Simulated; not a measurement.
# BaO (P6_3/mmc): phonons and vibrational spectra

The cell of BaO (P6_3/mmc) is at rest. What are its phonons?

Calculated with an electronic-structure code; DFT LDA, scalar-relativistic, plane waves, PAW.

## (1) Set-up

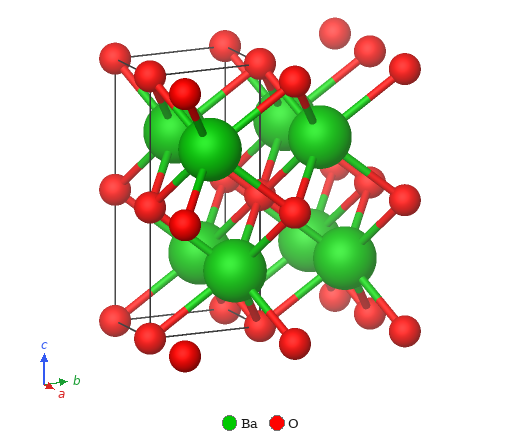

The starting structure, seen slightly off an axis (barium green, oxygen red). 2×2×1 cells are drawn. Bonds to atoms that aren't drawn are left out. Some periodic images of atoms are drawn too.

## (2) Zone-centre response

The cell comes from relaxations at this level that are not shown. The zone centre is the only wavevector solved here; it holds the modes that light can see, as far as symmetry allows. The response to a homogeneous field gives the Born charges and the dielectric tensor, and its change with displacement the Raman tensors.

input.yaml reads:

```yaml
crystal:
  lattice:
    - [3.7032111473, 0.0, 0.0]
    - [-1.8516055737, 3.2070749292, 0.0]
    - [0.0, 0.0, 6.4720917756]
  atoms:
    - { symbol: Ba, position: [0.3333333333, 0.6666666667, 0.25] }
    - { symbol: Ba, position: [0.6666666667, 0.3333333333, 0.75] }
    - { symbol: O, position: [0.0, 0.0, 0.5] }
    - { symbol: O, position: [0.0, 0.0, 0.0] }
kpoints:
  mp_grid: { grid: [9, 9, 4] }
hamiltonian:
  xc: lda
scf:
  occupations: { method: fixed }
output:
  eigenvalues: true
phonons:
  method: dfpt
  dielectric: true
  rigid_motions: translations
  raman: true
```

Command:

```
$ dft run input.yaml --threads 4 --pin off --max-ram 7168MiB --backend cpu --events-out ev --progress --plain --runs-dir out
```

Numbers of over 12 decimals in the logs are rounded to 6 here.

The log of the run:

```text
Engine: dft, aarch64-unknown-linux-gnu
Pseudopotentials: kind: paw
Pseudopotential: Ba, paw, valence charge 10, recommended cutoff 420 eV (normal), Ba.paw
Pseudopotential: O, paw, valence charge 6, recommended cutoff 420 eV (normal), O.paw
Functional definition: SPW92
  exchange = slater_x
  correlation = pw_c
Crystal: 4 atoms, lattice volume = 76.866 Å³
Basis set: ecut = 420 eV, 1521 PW (Γ), exchange–correlation on 50×50×96 points (8 copies of the dense FFT grid, shifted against one another)
Bands: 20, of which v1, the nominal top of the filled ones, is band 16 counted from 1 (15 counted from 0)
Symmetry: 24 space group operations
k-points: 95 of 324 (irreducible under 2 space group operations, time reversal used)
Non-local potential: Ba, projectors of the file, l = 0: 3, l = 1: 2, l = 2: 2, l = 3: 2
Non-local potential: O, projectors of the file, l = 0: 2, l = 1: 2, l = 2: 1
PAW form: soft (Blöchl's): semilocal exchange-correlation on the pseudo side does not see the compensation charge
PAW frozen core: Ba, regenerated for the run's functional, and the local potential with it (the file was generated under x = pbe(κ = 0.804, μ = 0.219515), c = pbe(β = 0.066725))
PAW frozen core: O, regenerated for the run's functional, and the local potential with it (the file was generated under x = pbe(κ = 0.804, μ = 0.219515), c = pbe(β = 0.066725))
PAW one-centre angular grid: Ba, 194 points (default); XC on 64 Gauss nodes
PAW one-centre angular grid: O, 110 points (default); XC on 64 Gauss nodes
Initial density: superposition of atomic densities (neutral atoms: chi_scale 0, normalization atom), corrected by the library's trained network
Initial wavefunctions: pseudopotential atomic-orbital guess
Functional: x = slater, c = lda
SCF iter   1: F=—  HF=-12675.266235 eV  |F-HF|=—  |Δ(HF+E_count)|=         —  Δρ=1.27e-2  dr2=1.23e-1  ethr=1.77e-3  ⟨swp⟩=4.0  Hψ=9090  notcnv=0  defer=144
preconditioner: auto → Resta (q_TF=auto, 2.358 Å⁻¹)  ε∞=4.5  [insulator: Δε(μ)=2.222 eV  Ē_g=11.920 eV  n_scr=22 (ndim 8)  ℏωp=22.4 eV  f_vac=0.000  ε∞_Penn≈4.5]
SCF iter   2: F=—  HF=-12675.243971 eV  |F-HF|=—  |Δ(HF+E_count)|=   2.23e-2  Δρ=6.25e-3  dr2=1.71e-2  ethr=3.83e-4  ⟨swp⟩=2.2  Hψ=3638  notcnv=0  defer=186
SCF iter   3: F=—  HF=-12675.240064 eV  |F-HF|=—  |Δ(HF+E_count)|=   3.91e-3  Δρ=1.92e-3  dr2=1.64e-3  ethr=5.36e-5  ⟨swp⟩=2.1  Hψ=2989  notcnv=0  defer=186
SCF iter   4: F=—  HF=-12675.239627 eV  |F-HF|=—  |Δ(HF+E_count)|=   4.37e-4  Δρ=2.35e-4  dr2=4.15e-5  ethr=5.14e-6  ⟨swp⟩=2.5  Hψ=2721  notcnv=0  defer=190
SCF iter   5: F=—  HF=-12675.239624 eV  |F-HF|=—  |Δ(HF+E_count)|=   2.74e-6  Δρ=4.04e-5  dr2=1.30e-6  ethr=1.30e-7  ⟨swp⟩=2.3  Hψ=3400  notcnv=0  defer=17
SCF iter   6: F=—  HF=-12675.239625 eV  |F-HF|=—  |Δ(HF+E_count)|=   9.36e-7  Δρ=6.05e-6  dr2=2.60e-8  ethr=4.07e-9  ⟨swp⟩=2.1  Hψ=3184  notcnv=0
SCF iter   7: F=—  HF=-12675.239625 eV  |F-HF|=—  |Δ(HF+E_count)|=   8.51e-9  Δρ=1.23e-6  dr2=9.45e-10  ethr=8.14e-11  ⟨swp⟩=2.1  Hψ=2817  notcnv=0
SCF iter   8: F=-12675.239625 eV  HF=-12675.239625 eV  |F-HF|=5.46e-12  |Δ(HF+E_count)|=  4.73e-11  Δρ=1.01e-7  dr2=7.13e-12  ethr=1.00e-12  ⟨swp⟩=8.7  Hψ=12964  notcnv=0
SCF 1 converged in 8 iterations: F = -12675.239625 eV  dr2 = 7.13e-12
  greatest PAW one-centre occupation: 0.956 electrons in one spin orbital (limit 2), on the Ba atom at site 1 (counted from 0), in its partial waves of l = 0
NSCF: frozen V_eff on 4 k-points
DFPT response loops at Γ: preconditioner auto → Resta (q_TF=auto, 2.358 Å⁻¹)  ε∞=5.0 (no band partly filled); β = 1.00, the filter's whole step (`scf.mixing.beta` (0.50) is not read by the response loops at its default; to damp them type it under 1.00, their step now; it binds the ground state too); Broyden in place of MSR1
── the response to a field inside a basis, on 12×12×6 k-points: an SCF that follows is theirs, and a resumed run solves both again ──
Bands: 17, of which v1, the nominal top of the filled ones, is band 16 counted from 1 (15 counted from 0)
k-points: 126 of 864 (irreducible under 8 space group operations)
Initial density: handed on by an earlier stage of this run
Initial wavefunctions: pseudopotential atomic-orbital guess (no wavefunctions were taken with the density)
Eigensolver: Dense (126 Hₖ)
SCF iter   1: F=—  HF=-12675.242952 eV  |F-HF|=—  |Δ(HF+E_count)|=         —  Δρ=5.24e-4  dr2=3.90e-5  ethr=1.00e-1
preconditioner: auto → Resta (q_TF=auto, 2.358 Å⁻¹)  ε∞=5.5  [insulator: Δε(μ)=2.471 eV  Ē_g=10.519 eV  n_scr=22 (ndim 8)  ℏωp=22.4 eV  f_vac=0.000  ε∞_Penn≈5.5]
SCF iter   2: F=—  HF=-12675.242941 eV  |F-HF|=—  |Δ(HF+E_count)|=   1.10e-5  Δρ=2.39e-4  dr2=1.91e-5  ethr=1.22e-7
SCF iter   3: F=—  HF=-12675.242938 eV  |F-HF|=—  |Δ(HF+E_count)|=   3.07e-6  Δρ=1.24e-4  dr2=2.13e-6  ethr=5.98e-8
SCF iter   4: F=—  HF=-12675.242938 eV  |F-HF|=—  |Δ(HF+E_count)|=   6.69e-7  Δρ=3.07e-6  dr2=3.86e-9  ethr=6.67e-9
SCF iter   5: F=—  HF=-12675.242938 eV  |F-HF|=—  |Δ(HF+E_count)|=  7.66e-10  Δρ=5.22e-7  dr2=1.32e-10  ethr=1.20e-11
SCF iter   6: F=-12675.242938 eV  HF=-12675.242938 eV  |F-HF|=5.46e-12  |Δ(HF+E_count)|=  6.55e-11  Δρ=9.59e-8  dr2=8.21e-12  ethr=1.00e-12
SCF 1 converged in 6 iterations: F = -12675.242938 eV  dr2 = 8.21e-12
DFPT response loops at Γ: preconditioner auto → Resta (q_TF=auto, 2.358 Å⁻¹)  ε∞=4.9 (no band partly filled); β = 1.00, the filter's whole step (`scf.mixing.beta` (0.50) is not read by the response loops at its default; to damp them type it under 1.00, their step now; it binds the ground state too); Broyden in place of MSR1
DFPT response loops at Γ: mixed as the last ones told, above
SCF converged after 8 iterations
Free energy (F): -12675.239625 eV
Harris-Foulkes:  -12675.239625 eV  (|F-HF|=5.46e-12)
Internal energy: -12675.239625 eV  (E = F + TS)
E sigma→0 (E₀):  -12675.239625 eV
Fermi energy:    9.479613 eV
--- Per-component energies (eV) ---
  E_band       = 1.463698
  E_kinetic    = 691.672824
  E_local      = -1046.213784  (includes V_loc(G=0)·N_el)
  E_nonlocal   = 220.707355
  E_hartree    = 375.136967
  E_xc         = -483.914045
  E_vxc        = -464.871902  (∫ρ·V_xc dr)
  E_paw        = -10409.144823  (= ΣΔE_a)
  E_vpaw       = -150.109627  (= ΣTr[D̂ρ^β])
  E_aug_tail   = 0.004881  (compensation charges beyond the density's cutoff)
  E_ewald      = -2024.247875
  E_core_change = 0.758874  (= ΣΔE_core)
  E_smearing   = -0.000000  (= −TS)
  E_closure    = 0.000000  (closes the sum)
  Σ components = -12675.239625   (vs F -12675.239625, Δ=0.00e0)
--- Band table (eV; the first three rows and the last of 95) ---
  k-point 0: bands = [... 12 lower, 8.3474, 8.3813, 8.3813, 9.4056, 12.8570, 13.2437, 13.6133, 14.8208]
  k-point 1: bands = [... 12 lower, 8.3346, 8.3586, 8.3586, 8.9415, 13.2951, 13.3559, 13.9507, 15.0893]
  k-point 2: bands = [... 12 lower, 8.3289, 8.3289, 8.3289, 8.3289, 13.5423, 13.5423, 15.3282, 15.3282]
  k-point 94: bands = [... 12 lower, 8.4400, 8.4400, 9.1557, 9.1557, 13.3982, 13.3982, 15.1749, 15.1749]
--- Phonons (Γ-DFPT): 4 representative perturbations + reference, on 95 of 324 k-points (Σ response iterations 14) ---
  k mesh reduced under 2 symmetry operations, with k and −k counted as one. Each operation leaves every solved perturbation unchanged. A smaller set is not considered because the run solves the response to a homogeneous field
  ASR residual: 4.265e-5 → 0.000e0 eV/Å²; symmetrization residual: 3.404e-6 eV/Å²
  ASR residual per site (eV/Å²): 2.15e-5 2.15e-5 4.26e-5 4.26e-5
  Γ frequencies (cm⁻¹): 0.00 0.00 0.00 86.33 86.33 150.13 173.59 173.59 175.42 223.50 223.50 440.28
  ε∞ (high-frequency dielectric tensor):
        4.635978     0.000000     0.000000
        0.000000     4.635978     0.000000
        0.000000     0.000000     4.888371
  ε⁰ (static dielectric tensor: ions relaxed, cell fixed):
       15.576858     0.000000     0.000000
        0.000000    15.576858    -0.000000
        0.000000    -0.000000    40.152948
  ε⁰ − ε∞ (ionic part):
       10.940879    -0.000000     0.000000
       -0.000000    10.940879    -0.000000
        0.000000    -0.000000    35.264577
  softest optical mode at Γ: 86.33 cm⁻¹; the repairs (sum rule, projections) moved no ω² at Γ by more than (1.19 cm⁻¹)²
  Born effective charges Z* (e; rows j = field, columns β = displacement):
    site 0:
         2.47323    0.00000   -0.00000
         0.00000    2.47323    0.00000
         0.00000    0.00000    2.98269
    site 1:
         2.47323    0.00000   -0.00000
         0.00000    2.47323    0.00000
         0.00000    0.00000    2.98269
    site 2:
        -2.47323   -0.00000   -0.00000
        -0.00000   -2.47323   -0.00000
        -0.00000    0.00000   -2.98269
    site 3:
        -2.47323   -0.00000    0.00000
        -0.00000   -2.47323    0.00000
        -0.00000   -0.00000   -2.98269
  Z* charge neutrality: 1.504e-3 e pre-enforcement
  solved inside a basis spanned on kpoints, on 12×12×6 k-points: ε∞ is read to err by 1.4e-2, Z* by 1.1e-2 e (field_mesh: kpoints solves on kpoints); Z* is corrected for what the basis lacks
  Raman tensors (in the event stream and the table raman_tensors.tsv): an entry may err by 1.6e-3 Å², one of the second-order susceptibility by 3.7e-20 pm/V (basis, points and sum rule); their sum over the sites missed zero by 1.332e-15 Å² ahead of its enforcement
  optical modes at Γ without the LO–TO term, one row a degenerate level:
      ω (cm⁻¹)  modes    IR ((D/Å)²/amu)  static Raman (Å⁴/amu)  depolarisation
         86.33      2             0.0000                 8.1330           0.750
        150.13      1            28.6467                 0.0000               —
        173.59      2             0.0000                 0.0000               —
        175.42      1             0.0000                 0.0000               —
        223.50      2            39.3930                 0.0000               —
        440.28      1             0.0000                 0.0000               —
  optical modes at Γ + LO–TO along q̂ = [1.0000, 0.0000, 0.0000]:
      ω (cm⁻¹)  modes    IR ((D/Å)²/amu)  static Raman (Å⁴/amu)  depolarisation
         86.33      2             0.0000                 8.1330           0.750
        150.13      1            28.6467                 0.0000               —
        173.59      2             0.0000                 0.0000               —
        175.42      1             0.0000                 0.0000               —
        223.50      1            19.6965                 0.0000               —
        409.69      1            19.6965                 0.0000               —
        440.28      1             0.0000                 0.0000               —
  optical modes at Γ + LO–TO along q̂ = [0.0000, 1.0000, 0.0000]:
      ω (cm⁻¹)  modes    IR ((D/Å)²/amu)  static Raman (Å⁴/amu)  depolarisation
         86.33      2             0.0000                 8.1330           0.750
        150.13      1            28.6467                 0.0000               —
        173.59      2             0.0000                 0.0000               —
        175.42      1             0.0000                 0.0000               —
        223.50      1            19.6965                 0.0000               —
        409.69      1            19.6965                 0.0000               —
        440.28      1             0.0000                 0.0000               —
  optical modes at Γ + LO–TO along q̂ = [0.0000, 0.0000, 1.0000]:
      ω (cm⁻¹)  modes    IR ((D/Å)²/amu)  static Raman (Å⁴/amu)  depolarisation
         86.33      2             0.0000                 8.1330           0.750
        173.59      2             0.0000                 0.0000               —
        175.42      1             0.0000                 0.0000               —
        223.50      2            39.3930                 0.0000               —
        430.29      1            28.6467                 0.0000               —
        440.28      1             0.0000                 0.0000               —
```

The job ended after 9.3 min (4 threads of Arm Neoverse N1, shared host; peak memory 2 GiB; 36 min of CPU time).

This step gave:

* gap on the k-mesh: 2.413 eV
* volume per atom: 19.22 Å³
* sum-rule residual before enforcement: 4.26e-5 eV/Å²
* miss of the charge sum rule: 0.001504 e
* estimated error of the dielectric tensor: 0.01423
* estimated error of the Born charges: 0.01130 e
* point group: 6/mmm
* highest optical mode at the zone centre (no LO-TO term): 440.3 cm⁻¹
* lowest optical zone-centre mode: 86.33 cm⁻¹
* mean high-frequency dielectric constant: 4.720
* largest Born charge (third of the trace): 2.643 e
* mean static dielectric constant: 23.77
* top of the zone-centre spectrum with the field: 440.3 cm⁻¹

Without the LO-TO term. Patterns of degenerate modes are one choice out of their space. Modes at Γ, with each element's share of the kinetic energy:

```csv
mode,frequency (cm⁻¹),symmetry,Ba %,O %
1,0.0,acoustic,90,10
2,0.0,acoustic,90,10
3,0.0,acoustic,90,10
4,86.3,E2g,100,0
5,86.3,E2g,100,0
6,150.1,A2u,10,90
7,173.6,E2u,0,100
8,173.6,E2u,0,100
9,175.4,B1g,100,0
10,223.5,E1u,10,90
11,223.5,E1u,10,90
12,440.3,B2u,0,100
```

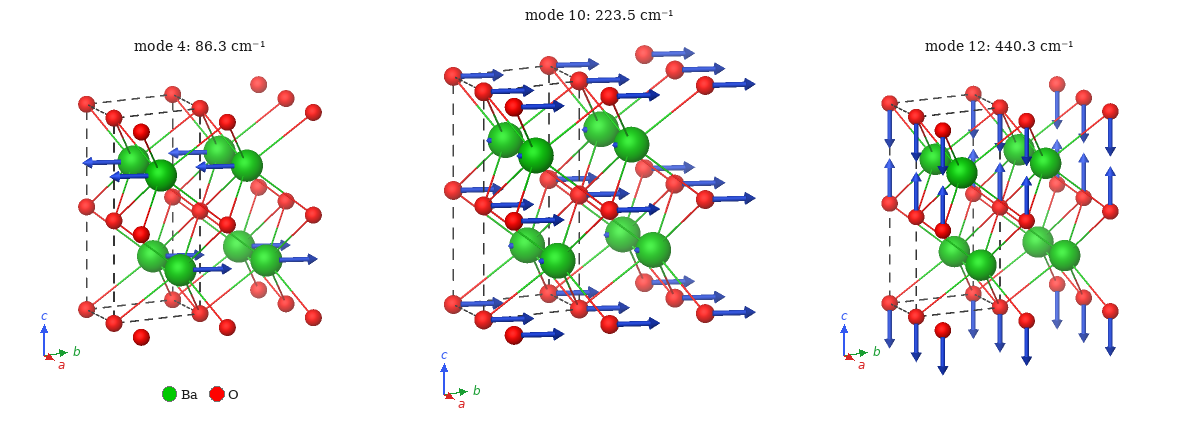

Displacement patterns of modes 4, 10 and 12 at Γ; arrows are exaggerated. Bonds to atoms that aren't drawn are left out. 2×2×1 cells are drawn. Some periodic images of atoms are drawn too.

Optical modes at the zone centre, without and with the macroscopic field of the longitudinal modes; each column is sorted by frequency, so a row need not hold one and the same mode. Modes with and without the field, by row:

```csv
rank among optical modes,no field (cm⁻¹),"q along (1, 0, 0) (cm⁻¹)","q along (0, 0, 1) (cm⁻¹)"
1,86.3,86.3,86.3
2,86.3,86.3,86.3
3,150.1,150.1,173.6
4,173.6,173.6,173.6
5,173.6,173.6,175.4
6,175.4,175.4,223.5
7,223.5,223.5,223.5
8,223.5,409.7,430.3
9,440.3,440.3,440.3
```

Born charge (rows field, columns displacement) (e), principal values of the symmetric part by kind of site:

```csv
atom,atoms with these values,low,middle,high,mean
Ba1,2,2.47,2.47,2.98,2.64
O3,2,-2.98,-2.47,-2.47,-2.64
```

In full for O3:

```
-2.47  0.00  0.00
 0.00 -2.47  0.00
 0.00  0.00 -2.98
```

High-frequency dielectric tensor:

```
4.64 0.00 0.00
0.00 4.64 0.00
0.00 0.00 4.89
```

Static dielectric tensor (ions relaxed, fixed cell):

```
15.58  0.00  0.00
 0.00 15.58  0.00
 0.00  0.00 40.15
```

Transverse modes. Lines of the infrared spectrum (strongest = 100):

```csv
position (cm⁻¹),label,relative intensity
86,E2g,0.0
150,A2u,73
174,E2u,0.0
175,B1g,0.0
224,E1u,100
440,B2u,0.0
```

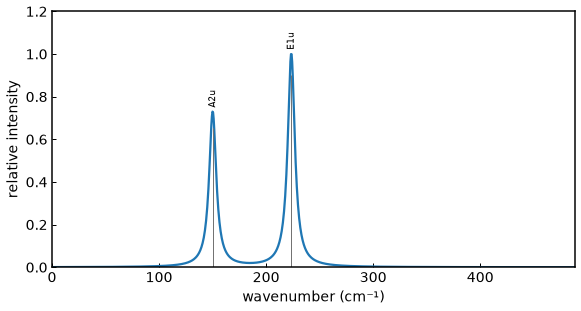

The infrared spectrum, broadened with Lorentzians of width 8 cm⁻¹; bars mark the lines.

Activity x (w_L - w)^4 (n + 1)/w, 532 nm, 300 K; modes without the macroscopic field alone. Raman lines, with heights relative to the strongest:

```csv
position (cm⁻¹),label,relative intensity
86,E2g,100
150,A2u,0.0
174,E2u,0.0
175,B1g,0.0
224,E1u,0.0
440,B2u,0.0
```

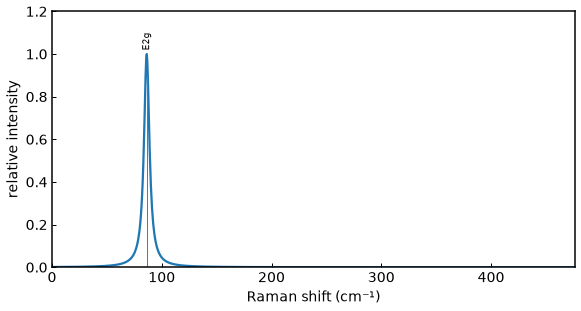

The Raman spectrum, broadened with Lorentzians of width 6 cm⁻¹; bars mark the lines.

Before it was imposed, the acoustic sum rule was missed by 4.3e-5 eV/Å² and the charge sum rule by 0.0015 e. Small misses are needed for a sound result but don't prove that mesh and cutoff are converged. The lowest optical mode is real, 86.3 cm⁻¹.

## (3) Another isotope, element Ba, natural mass 137.327 amu

An isotope changes the mass and not the force constants, so no new electronic calculation is needed; the shifts show which modes move this element.

The same force constants with the mass of Ba changed from 137.327 to 133.905 u (phonopy, no LO-TO term). Both lists are sorted by frequency; levels can cross, so a row need not hold one and the same mode. Modes under 3 cm⁻¹ are left out. Isotope shifts, by row:

```csv
q,rank,natural mass (cm⁻¹),changed mass (cm⁻¹)
0 0 0,4,86.33,87.43
0 0 0,5,86.33,87.43
0 0 0,6,150.1,150.3
0 0 0,7,173.6,173.6
0 0 0,8,173.6,173.6
0 0 0,9,175.4,177.7
0 0 0,10,223.5,223.8
0 0 0,11,223.5,223.8
0 0 0,12,440.3,440.3
```

A mode of this element alone would shift by +1.27 %. The highest zone-centre frequency without the field goes from 440.3 to 440.3 cm⁻¹ (+0.0 %). The product of the frequency ratios over all optical modes at Γ is 1.043; the product rule, (m/m′)^(3k/2) (M′/M)^(3/2) with k = 2 such atoms and M the mass of the cell, gives 1.043.

## (4) Another isotope, element O, natural mass 15.999 amu

The same for O, from 16.00 to 18.00 u.

A mode of this element alone would shift by -5.72 %. The highest zone-centre frequency without the field goes from 440.3 to 415.1 cm⁻¹ (-5.7 %). The product of the frequency ratios over all optical modes at Γ is 0.716; the product rule, (m/m′)^(3k/2) (M′/M)^(3/2) with k = 2 such atoms and M the mass of the cell, gives 0.716.

## (5) What came out

```
space group (within 0.01 Å)                             : P6_3/mmc
volume per atom                                         : 19.2 Å³
gap on the k-mesh                                       : 2.41 eV
highest optical mode at the zone centre (no LO-TO term) : 440 cm⁻¹
top of the zone-centre spectrum with the field          : 440 cm⁻¹
lowest optical zone-centre mode                         : 86.3 cm⁻¹
mean high-frequency dielectric constant                 : 4.72
mean static dielectric constant                         : 23.8
largest Born charge (third of the trace)                : 2.64 e
imaginary modes at Γ (the only wavevector solved)       : none
```

The structure is stable against zone-centre distortions, since no mode there is imaginary; runs at other wavevectors are not part of this account. Without the field, the optical modes at Γ span 86 to 440 cm⁻¹. The dispersion is not part of this account. The highest mode in this list at Γ, 440.3 cm⁻¹, is mostly motion of O (100 % of the kinetic energy). The macroscopic field leaves the top of the zone-centre spectrum where it is. Lattice motion raises the mean dielectric constant from 4.720 to 23.77. The strongest infrared line is at 224 cm⁻¹. Averaged over orientations, the strongest Raman line at 532 nm and 300 K is at 86 cm⁻¹. Spin-orbit coupling is left out, which can matter for the heavy elements here. These are harmonic frequencies at zero temperature: anharmonic shifts, linewidths and thermal expansion are left out.

[Logs are printed without paths, hosts, clocks, repeated set-up lines and the standing remarks that a program may print on its own settings, such as how far it seeks lower states.]

[Hosts, paths, dates, database ids (printed as entryN), source tags and the programs' standing remarks are cut or masked in the printed files.]
